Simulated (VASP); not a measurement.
# Co on the Nd site in a supercell of NdCo2, part 5 of 5

Aim: the formation energy and local structure of Co on the Nd site in NdCo2. The start is a cell from a database of measured crystal structures.

VASP 6.6.1, plane waves and PAW; the level of theory is named at each step.

Still holding for the runs below: The data set Nd_3 holds the 4f electrons frozen in the core, so no f bands or f moments appear. The magnetic state follows from one typed start and may not be the lowest.

So far. Step 6 (Reference Nd): The run ended after 5 ionic steps, 0.005 eV below its first step, once forces and stress met EDIFFG = -0.02. Step 6 (Reference Nd): Energy at zero smearing: -10.26751 eV.

**7. The defect cell**

This step: PBEsol, spin-polarised from a ferromagnetic start, 4f electrons in the core; plane waves and PAW (Co, Nd_3) (VASP 6.6.1).

System of this step: Nd7Co17. The cell holds 24 atoms: 17 Co and 7 Nd. Cell: a = 7.136 Å, b = 7.136 Å, c = 7.136 Å, α = 90.0°, β = 90.0°, γ = 90.0°. It derives from NdCo2. Nearest the centre at fractional (0.750, 0.750, 0.750): Co1 at 0.00 Å, Co3 at 2.96 Å, Co4 at 2.96 Å, Co5 at 2.96 Å, Co8 at 2.96 Å, Co7 at 2.96 Å, Co11 at 2.96 Å, Co9 at 2.96 Å.

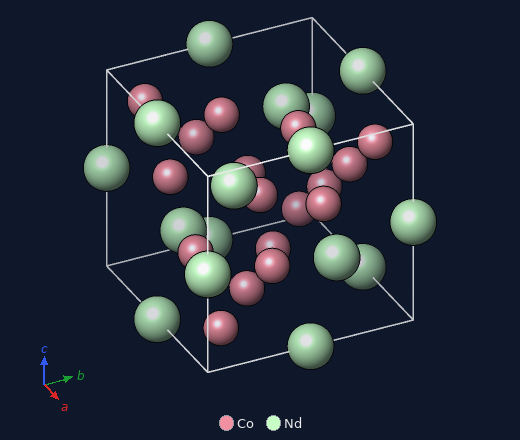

The cell of this step (cobalt pink, neodymium light green). Some periodic images of atoms are drawn too.

The host is treated as a metal, since its gap is under 0.3 eV or closed. The run keeps 24 symmetry operations, which cuts the number of k-points but bars distortions that break them. The atoms relax at the host's fixed cell.

Contents of INCAR:

```
SYSTEM = Nd7Co17
PREC = Normal
ENCUT = 300
EDIFF = 1E-05
NELM = 120
ISMEAR = 1
SIGMA = 0.2
LREAL = Auto
ALGO = Fast
GGA = PS
NBANDS = 154
ISPIN = 2
MAGMOM = 2 2 2 2 2 2 2 2 2 2 2 2 2 2 2 2 2 0 0 0 0 0 0 0
LMAXMIX = 6
LORBIT = 11
LWAVE = .FALSE.
LCHARG = .TRUE.
KPAR = 2
NCORE = 2
IBRION = 2
NSW = 50
ISIF = 2
EDIFFG = -0.03
POTIM = 0.4
MAXMIX = 40
ISYM = 2
```

Contents of POSCAR:

```
Nd7Co17
1.0
    7.1364759218      0.0000000000      0.0000000000
    0.0000000000      7.1364759218      0.0000000000
    0.0000000000      0.0000000000      7.1364759218
Co Nd
17 7
Direct
    0.7500000000      0.7500000000      0.7500000000
    0.3750000000      0.1250000000      0.3750000000
    0.8750000000      0.6250000000      0.3750000000
    0.8750000000      0.1250000000      0.8750000000
    0.3750000000      0.6250000000      0.8750000000
    0.3750000000      0.3750000000      0.1250000000
    0.8750000000      0.8750000000      0.1250000000
    0.8750000000      0.3750000000      0.6250000000
    0.3750000000      0.8750000000      0.6250000000
    0.1250000000      0.3750000000      0.3750000000
    0.6250000000      0.8750000000      0.3750000000
    0.6250000000      0.3750000000      0.8750000000
    0.1250000000      0.8750000000      0.8750000000
    0.1250000000      0.1250000000      0.1250000000
    0.6250000000      0.6250000000      0.1250000000
    0.6250000000      0.1250000000      0.6250000000
    0.1250000000      0.6250000000      0.6250000000
    0.2500000000      0.2500000000      0.7500000000
    0.2500000000      0.7500000000      0.2500000000
    0.7500000000      0.2500000000      0.2500000000
    0.5000000000      0.5000000000      0.5000000000
    0.0000000000      0.0000000000      0.5000000000
    0.0000000000      0.5000000000      0.0000000000
    0.5000000000      0.0000000000      0.0000000000
```

Contents of KPOINTS:

```
Automatic mesh
0
Monkhorst-Pack
3 3 3
0 0 0
```

Potentials, in the order of the species: Co and Nd_3 (PBE family, release 64).

Launch:

```sh
mpirun -np 4 vasp_std
```

What it wrote:

```text
[banner, memory and clock lines left out]
running    4 mpi-ranks, on    1 nodes
 distrk:  each k-point on    2 cores,    2 groups
 distr:  one band on    2 cores,    1 groups

 POSCAR found type information on POSCAR CoNd
 POSCAR found :  2 types and      24 ions
 [... a notice as in an earlier step ...]

 LDA part: xc-table for (Slater+PW92), standard interpolation
 POSCAR, INCAR and KPOINTS ok, starting setup
 FFT: planning ... GRIDC
 FFT: planning ... GRID_SOFT
 FFT: planning ... GRID
 WAVECAR not read
 entering main loop
       N       E                     dE             d eps       ncg     rms          rms(c)
DAV:   1     0.179915099731E+04    0.17992E+04   -0.67367E+04  2464   0.116E+03
DAV:   2     0.966822892877E+01   -0.17895E+04   -0.17039E+04  2464   0.364E+02
DAV:   3    -0.189625631045E+03   -0.19929E+03   -0.17103E+03  2700   0.131E+02
DAV:   4    -0.216285316996E+03   -0.26660E+02   -0.25736E+02  4352   0.384E+01
DAV:   5    -0.217417388580E+03   -0.11321E+01   -0.11292E+01  3800   0.762E+00    0.719E+01
RMM:   6    -0.399200199673E+03   -0.18178E+03   -0.14094E+03  2667   0.150E+02    0.159E+02
RMM:   7    -0.218113187308E+03    0.18109E+03   -0.34403E+02  2479   0.724E+01    0.598E+01
RMM:   8    -0.200990737526E+03    0.17122E+02   -0.55685E+01  2523   0.239E+01    0.764E+01
RMM:   9    -0.184925231738E+03    0.16066E+02   -0.23952E+01  2544   0.193E+01    0.578E+01
RMM:  10    -0.175745366654E+03    0.91799E+01   -0.21672E+01  2595   0.158E+01    0.309E+01
RMM:  11    -0.167229095838E+03    0.85163E+01   -0.59757E+00  2660   0.863E+00    0.152E+01
RMM:  12    -0.166481375155E+03    0.74772E+00   -0.26078E+00  2952   0.418E+00    0.943E+00
RMM:  13    -0.166509054360E+03   -0.27679E-01   -0.13194E+00  3445   0.231E+00    0.549E+00
RMM:  14    -0.166657639817E+03   -0.14859E+00   -0.32135E-01  3713   0.122E+00    0.415E+00
RMM:  15    -0.166751287961E+03   -0.93648E-01   -0.19172E-01  3328   0.113E+00    0.277E+00
RMM:  16    -0.166777191871E+03   -0.25904E-01   -0.82786E-02  3822   0.513E-01    0.239E+00
RMM:  17    -0.166768360932E+03    0.88309E-02   -0.52409E-02  3869   0.445E-01    0.122E+00
RMM:  18    -0.166777125717E+03   -0.87648E-02   -0.16441E-02  3584   0.328E-01    0.116E+00
RMM:  19    -0.166776920918E+03    0.20480E-03   -0.12072E-02  3879   0.229E-01    0.667E-01
RMM:  20    -0.166778391243E+03   -0.14703E-02   -0.43347E-03  3943   0.142E-01    0.519E-01
RMM:  21    -0.166778558272E+03   -0.16703E-03   -0.19556E-03  3856   0.104E-01    0.334E-01
RMM:  22    -0.166778950844E+03   -0.39257E-03   -0.11616E-03  3997   0.779E-02    0.113E-01
RMM:  23    -0.166779109714E+03   -0.15887E-03   -0.68570E-04  4016   0.527E-02    0.746E-02
RMM:  24    -0.166779144442E+03   -0.34728E-04   -0.29658E-04  3531   0.301E-02    0.367E-02
RMM:  25    -0.166779162742E+03   -0.18300E-04   -0.17847E-04  3110   0.279E-02    0.390E-02
RMM:  26    -0.166779171993E+03   -0.92515E-05   -0.10392E-04  2465   0.177E-02    0.175E-02
RMM:  27    -0.166779178518E+03   -0.65251E-05   -0.63740E-05  2197   0.147E-02
   1 F= -.16677918E+03 E0= -.16677755E+03  d E =-.166779E+03  mag=    17.0183
 curvature:   0.00 expect dE= 0.000E+00 dE for cont linesearch  0.000E+00
 trial: gam= 0.00000 g(F)=  0.399E+00 g(S)=  0.000E+00 ort = 0.000E+00 (trialstep = 0.100E+01)
 search vector abs. value=  0.399E+00
 bond charge predicted
       N       E                     dE             d eps       ncg     rms          rms(c)
DAV:   1    -0.167078821661E+03   -0.29965E+00   -0.42229E+01  2472   0.164E+01    0.540E+00
RMM:   2    -0.167003671885E+03    0.75150E-01   -0.12736E+00  2583   0.419E+00    0.276E+00
RMM:   3    -0.167111299314E+03   -0.10763E+00   -0.35310E-01  3035   0.191E+00    0.166E+00
RMM:   4    -0.167122280117E+03   -0.10981E-01   -0.80493E-02  3766   0.723E-01    0.108E+00
RMM:   5    -0.167119963001E+03    0.23171E-02   -0.15788E-02  3659   0.300E-01    0.293E-01
RMM:   6    -0.167120318156E+03   -0.35516E-03   -0.65557E-03  3987   0.151E-01    0.326E-01
RMM:   7    -0.167120672112E+03   -0.35396E-03   -0.24742E-03  3982   0.917E-02    0.128E-01
RMM:   8    -0.167120832192E+03   -0.16008E-03   -0.12110E-03  3996   0.609E-02    0.845E-02
RMM:   9    -0.167120889943E+03   -0.57751E-04   -0.53022E-04  3696   0.382E-02    0.405E-02
RMM:  10    -0.167120905789E+03   -0.15846E-04   -0.30442E-04  3386   0.308E-02    0.285E-02
RMM:  11    -0.167120927030E+03   -0.21241E-04   -0.15894E-04  2727   0.199E-02    0.181E-02
RMM:  12    -0.167120937562E+03   -0.10532E-04   -0.85275E-05  2202   0.145E-02    0.134E-02
RMM:  13    -0.167120944426E+03   -0.68646E-05   -0.61839E-05  2184   0.137E-02
   2 F= -.16712094E+03 E0= -.16711705E+03  d E =-.341766E+00  mag=    16.9602
[...]
WARNING in EDDRMM: call to ZHEGV failed, returncode =   6  3     87
[...]
WARNING in EDDRMM: call to ZHEGV failed, returncode =   6  3     76
[...]
3 F= -.16745108E+03 E0= -.16743772E+03  d E =-.671902E+00  mag=    16.5007
[...]
4 F= -.16745377E+03 E0= -.16744115E+03  d E =-.674595E+00  mag=    16.5606
 curvature:  -1.61 expect dE=-0.110E-02 dE for cont linesearch -0.799E-08
 trial: gam= 0.00161 g(F)=  0.686E-03 g(S)=  0.000E+00 ort = 0.445E-04 (trialstep = 0.146E+01)
 search vector abs. value=  0.688E-03
 bond charge predicted
       N       E                     dE             d eps       ncg     rms          rms(c)
DAV:   1    -0.167454214828E+03   -0.44477E-03   -0.19289E-01  2592   0.103E+00    0.169E-01
RMM:   2    -0.167454496152E+03   -0.28132E-03   -0.29607E-03  2499   0.235E-01    0.911E-02
RMM:   3    -0.167454613191E+03   -0.11704E-03   -0.82564E-04  3187   0.817E-02    0.446E-02
RMM:   4    -0.167454602378E+03    0.10813E-04   -0.13397E-04  3275   0.342E-02    0.206E-02
RMM:   5    -0.167454605090E+03   -0.27115E-05   -0.32750E-05  2063   0.144E-02
   5 F= -.16745461E+03 E0= -.16744182E+03  d E =-.832029E-03  mag=    16.5546
 trial-energy change:   -0.000832  1 .order   -0.000829   -0.001001   -0.000658
 step:   4.2498(harm=  4.2498)  dis= 0.00376  next Energy=  -167.455232 (dE=-0.146E-02)
 reached required accuracy - stopping structural energy minimisation
```

Run time: 3.8 min. Hardware: 4 MPI ranks of Intel Xeon Platinum 8488C (Sapphire Rapids), shared host; peak memory 0.91 GiB.

From OUTCAR (step 7):

```text
   k-points           NKPTS =      4   k-points in BZ     NKDIM =      4   number of bands    NBANDS=    154

   NELECT =     230.0000    total number of electrons

 E-fermi :   7.3871

 spin component 1
 k-point     1 :       0.0000    0.0000    0.0000
  band No.  band energies     occupation
    ...
    119       7.2772      0.89601
    120       7.2772      0.89601
    121       7.3015      0.82813
    122       7.3015      0.82813
    123       7.3015      0.82813
    124       7.5794     -0.02063
    125       7.5794     -0.02063
    126       7.5794     -0.02063
    127       7.8869     -0.00116
    128       7.8869     -0.00116
    ...

 k-point     2 :       0.3333    0.0000    0.0000
  band No.  band energies     occupation
    ...
    119       6.8783      1.00095
    120       6.9149      1.00210
    121       6.9149      1.00210
    122       6.9280      1.00275
    123       7.3567      0.62708
    124       7.5449      0.01291
    125       7.7130     -0.02171
    126       7.7130     -0.02171
    127       7.9230     -0.00050
    128       7.9366     -0.00036
    ...

  Total       -5.9855314     -5.9855314     -5.9855314      0.0000000      0.0000000      0.0000000
  in kB      -26.3852907    -26.3852907    -26.3852907      0.0000000      0.0000000      0.0000000
  external PRESSURE =     -26.3852907 kB  Pullay stress =       0.0000000 kB

 POSITION                                       TOTAL-FORCE (eV/Angst)
 -----------------------------------------------------------------------------------
      5.35236      5.35236      5.35236        -0.000000     -0.000000      0.000000
      2.67049      0.89775      2.67049        -0.003614      0.003614     -0.003614
      6.21584      4.48887      2.74653        -0.013257      0.013257      0.008299
      6.21584      0.82170      6.21584        -0.013257     -0.008299     -0.013257
      2.74653      4.48887      6.21584         0.008299      0.013257     -0.013257
      2.67049      2.67049      0.89775        -0.003614     -0.003614      0.003614
      6.21584      6.21584      0.82170        -0.013257     -0.013257     -0.008299
      6.21584      2.74653      4.48887        -0.013257      0.008299      0.013257
      2.74653      6.21584      4.48887         0.008299     -0.013257      0.013257
      0.89775      2.67049      2.67049         0.003614     -0.003614     -0.003614
      4.48887      6.21584      2.74653         0.013257     -0.013257      0.008299
      4.48887      2.74653      6.21584         0.013257      0.008299     -0.013257
      0.82170      6.21584      6.21584        -0.008299     -0.013257     -0.013257
      0.89775      0.89775      0.89775         0.003614      0.003614      0.003614
      4.48887      4.48887      0.82170         0.013257      0.013257     -0.008299
      4.48887      0.82170      4.48887         0.013257     -0.008299      0.013257
      0.82170      4.48887      4.48887        -0.008299      0.013257      0.013257
      1.78412      1.78412      5.35236        -0.000000      0.000000      0.000000
      1.78412      5.35236      1.78412        -0.000000     -0.000000      0.000000
      5.35236      1.78412      1.78412        -0.000000      0.000000      0.000000
      3.65371      3.65371      3.65371        -0.016220     -0.016220     -0.016220
      7.05100      7.05100      3.65371         0.016220      0.016220     -0.016220
      7.05100      3.65371      7.05100         0.016220     -0.016220      0.016220
      3.65371      7.05100      7.05100        -0.016220      0.016220      0.016220
 -----------------------------------------------------------------------------------
    total drift:                                0.000005      0.000005      0.000000

  FREE ENERGIE OF THE ION-ELECTRON SYSTEM (eV)
  ---------------------------------------------------
  free  energy   TOTEN  =      -167.4546050895 eV

  energy  without entropy=     -167.4162351060  energy(sigma->0) =     -167.44181510

 magnetization (x)
# of ion       s       p       d       tot
------------------------------------------
    1        0.023  -0.027   1.720   1.717
    2       -0.005  -0.026   1.143   1.113
    3       -0.005  -0.026   1.116   1.085
    4       -0.005  -0.026   1.116   1.085
    5       -0.005  -0.026   1.116   1.085
    6       -0.005  -0.026   1.143   1.113
    7       -0.005  -0.026   1.116   1.085
    8       -0.005  -0.026   1.116   1.085
    9       -0.005  -0.026   1.116   1.085
   10       -0.005  -0.026   1.143   1.113
   11       -0.005  -0.026   1.116   1.085
   12       -0.005  -0.026   1.116   1.085
   13       -0.005  -0.026   1.116   1.085
   14       -0.005  -0.026   1.143   1.113
   15       -0.005  -0.026   1.116   1.085
   16       -0.005  -0.026   1.116   1.085
   17       -0.005  -0.026   1.116   1.085
   18       -0.011  -0.020  -0.189  -0.220
   19       -0.011  -0.020  -0.189  -0.220
   20       -0.011  -0.020  -0.189  -0.220
   21       -0.014  -0.018  -0.165  -0.198
   22       -0.014  -0.018  -0.165  -0.198
   23       -0.014  -0.018  -0.165  -0.198
   24       -0.014  -0.018  -0.165  -0.198
--------------------------------------------------
tot         -0.142  -0.577  18.459  17.740

[... 6 parts as in an earlier step ...]

[... 12 further parts left out ...]
```

Step by step:

| step | energy less that of the first step (eV) | largest force (eV/Å) |
| --- | --- | --- |
| 1 | 0.0000 | 1.1787 |
| 2 | -0.3418 | 0.8402 |
| 3 | -0.6719 | 0.1056 |
| 4 | -0.6746 | 0.0323 |
| 5 | -0.6754 | 0.0281 |

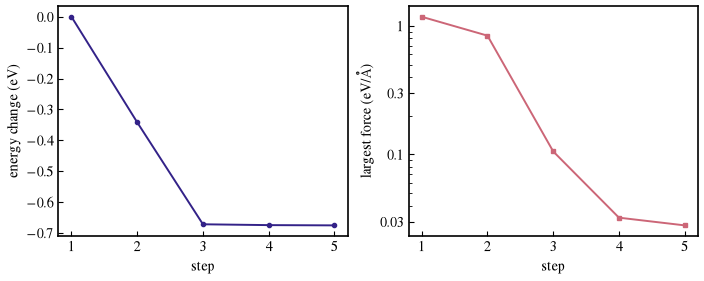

Energy and largest force along the relaxation.

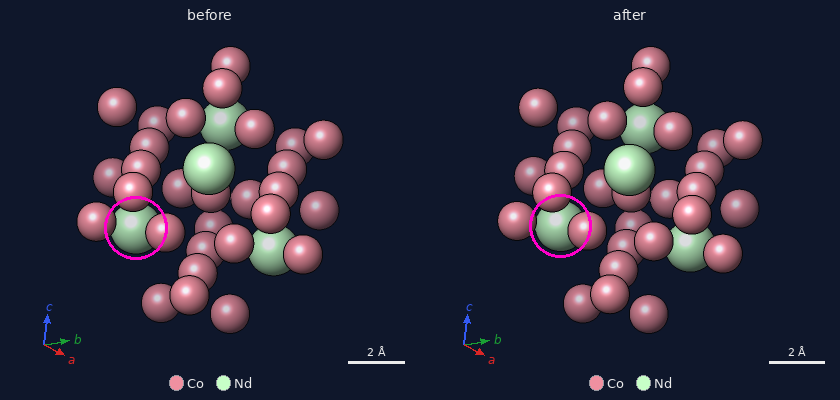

Before and after: the atoms that start within 5 Å of the centre. Nd21, which moves most, is ringed if it is among them.

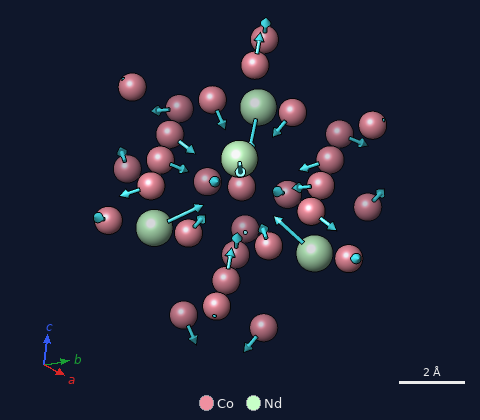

Displacements in the relaxation near the centre, exaggerated; the longest in the cell stands for 0.15 Å.

The atoms that moved most (Å):

| atom | dx | dy | dz | length |
| --- | --- | --- | --- | --- |
| Nd21 | 0.085 | 0.085 | 0.085 | 0.148 |
| Nd22 | -0.085 | -0.085 | 0.085 | 0.148 |
| Nd23 | -0.085 | 0.085 | -0.085 | 0.148 |
| Nd24 | 0.085 | -0.085 | -0.085 | 0.148 |
| Co4 | -0.029 | -0.070 | -0.029 | 0.081 |
| Co7 | -0.029 | -0.029 | -0.070 | 0.081 |
| Co16 | 0.029 | -0.070 | 0.029 | 0.081 |
| Co15 | 0.029 | 0.029 | -0.070 | 0.081 |

Final coordinates:

```
Co Nd
1.0
     7.13648    0.00000    0.00000
     0.00000    7.13648    0.00000
     0.00000    0.00000    7.13648
Co Nd
17 7
Direct
  0.75000 0.75000 0.75000
  0.37420 0.12580 0.37420
  0.87100 0.62900 0.38486
  0.87100 0.11514 0.87100
  0.38486 0.62900 0.87100
  0.37420 0.37420 0.12580
  0.87100 0.87100 0.11514
  0.87100 0.38486 0.62900
  0.38486 0.87100 0.62900
  0.12580 0.37420 0.37420
  0.62900 0.87100 0.38486
  0.62900 0.38486 0.87100
  0.11514 0.87100 0.87100
  0.12580 0.12580 0.12580
  0.62900 0.62900 0.11514
  0.62900 0.11514 0.62900
  0.11514 0.62900 0.62900
  0.25000 0.25000 0.75000
  0.25000 0.75000 0.25000
  0.75000 0.25000 0.25000
  0.51198 0.51198 0.51198
  0.98802 0.98802 0.51198
  0.98802 0.51198 0.98802
  0.51198 0.98802 0.98802
```

This step gave:

```yaml
electronic_cycles: 70
electrons: 230
free_energy_toten: -167.4546 eV
energy_at_zero_smearing: -167.4418 eV
fermi_energy: 7.387 eV
moment_of_the_cell_from_the_last_line_of_the_log: 16.55 μB
```

Spin moment in the PAW sphere by atom:

| atom | spin moment in the PAW sphere (μB) |
| --- | --- |
| Co1 | 1.72 |
| Co2 | 1.11 |
| Co3 | 1.08 |
| Co4 | 1.08 |
| Co5 | 1.08 |
| Co6 | 1.11 |
| Co7 | 1.08 |
| Co8 | 1.08 |
| Co9 | 1.08 |
| Co10 | 1.11 |
| Co11 | 1.08 |
| Co12 | 1.08 |
| Co13 | 1.08 |
| Co14 | 1.11 |
| Co15 | 1.08 |
| Co16 | 1.08 |
| Co17 | 1.08 |
| Nd18 | -0.22 |
| Nd19 | -0.22 |
| Nd20 | -0.22 |
| Nd21 | -0.20 |
| Nd22 | -0.20 |
| Nd23 | -0.20 |
| Nd24 | -0.20 |

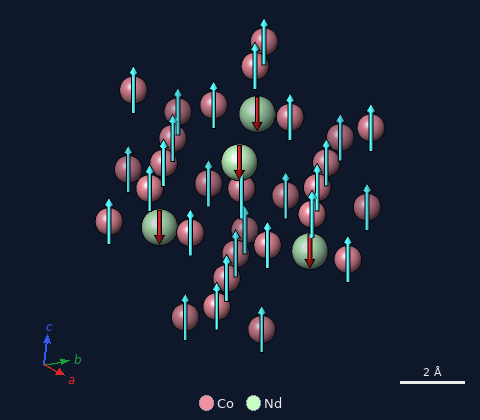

Spin moment in the PAW sphere as arrows, the longest 1.72 μB. Up and down stand for the sign. Atoms within 5 Å of the centre. Arrows give size and sign along the axis of quantisation, drawn up and down the page. Each arrow also spans its atom, so small moments look longer than they are. The two directions have two colours.

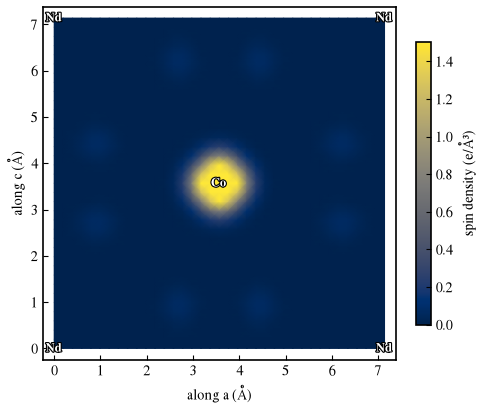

Spin density in the ac plane at fractional y = 0.750, through the centre, with atoms of Co and Nd within 0.45 Å of it.

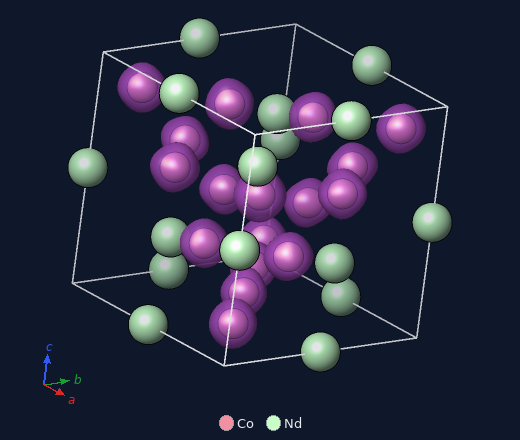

Surface of spin density = 0.23 e/Å³, which holds about 70 % of the integral of its size.

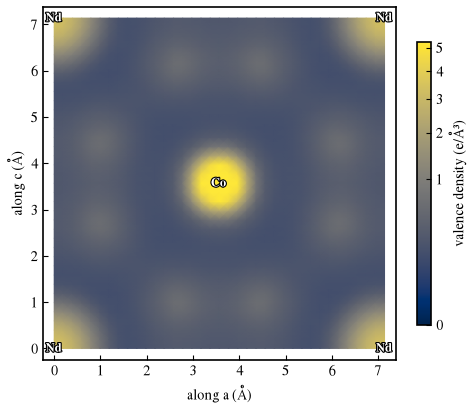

Valence density in the ac plane at fractional y = 0.750, through the centre, with atoms of Co and Nd within 0.45 Å of it. It is the smooth field of the valence electrons, not physical close to the nuclei. The colour scale is stretched toward low values.

The run ended after 5 ionic steps, 0.675 eV below its first step, once the forces on the free atoms met EDIFFG = -0.03.

The 16 first neighbours (Co and Nd) lie 2.99 Å from the site on average (2.96 to 3.09) in the perfect crystal and 2.89 Å on average after the relaxation (-3.3 %).

**8. Putting the energies together**

This step: point defect, PBEsol; plane waves and PAW (VASP 6.6.1).

No new run; the numbers come from the runs before.

This step gave:

```yaml
formation_energy_of_the_neutral_defect: 1.360 eV
host_formation_enthalpy: -0.04909 eV/atom
```

Formation energy:

| formation energy (eV) | largest move (Å) |
| --- | --- |
| 1.36 | 0.148 |

The formation energy is the energy of the relaxed defect cell less that of the perfect cell, with each removed atom booked to its reference and each added atom taken from it.

References, in eV an atom: Co -7.746 (crystal P6_3/mmc) and Nd -5.134 (crystal P6_3/mmc). They were run at the supercell's cutoff and functional, without U, and count each element from its own phase.

**9. Results**

```yaml
formation_energy_at_charge_0: 1.360 eV
host_formation_enthalpy: -0.0491 eV/atom
```

In words: Co on the Nd site costs 1.36 eV, with every exchanged atom at the energy of its element. The 16 first neighbours (Co and Nd) lie 2.99 Å from the site on average (2.96 to 3.09) in the perfect crystal and 2.89 Å on average after the relaxation (-3.3 %). The cell's moment changes from 10.6 to 16.6 μB, so the energy holds a change of the magnetic state beyond the defect. With metallic smearing the value can move by tenths of an eV with the k mesh. The supercell of 24 atoms is small, so interactions between images remain.

[Lines on the potential files, build, host, timing and source positions are cut from VASP's logs without a mark.]

[Logs are printed without paths, hosts, clocks, repeated set-up lines and the standing remarks that a program may print on its own settings, such as how far it seeks lower states.]

[Hosts, paths, dates, database ids (printed as entryN), source tags and the programs' standing remarks are cut or masked in the printed files.]

[Runs that stopped without an error message from VASP are left out.]

[In band tables of VASP the shares of atoms and orbitals are scaled to a sum of 1 inside the atoms' spheres.]
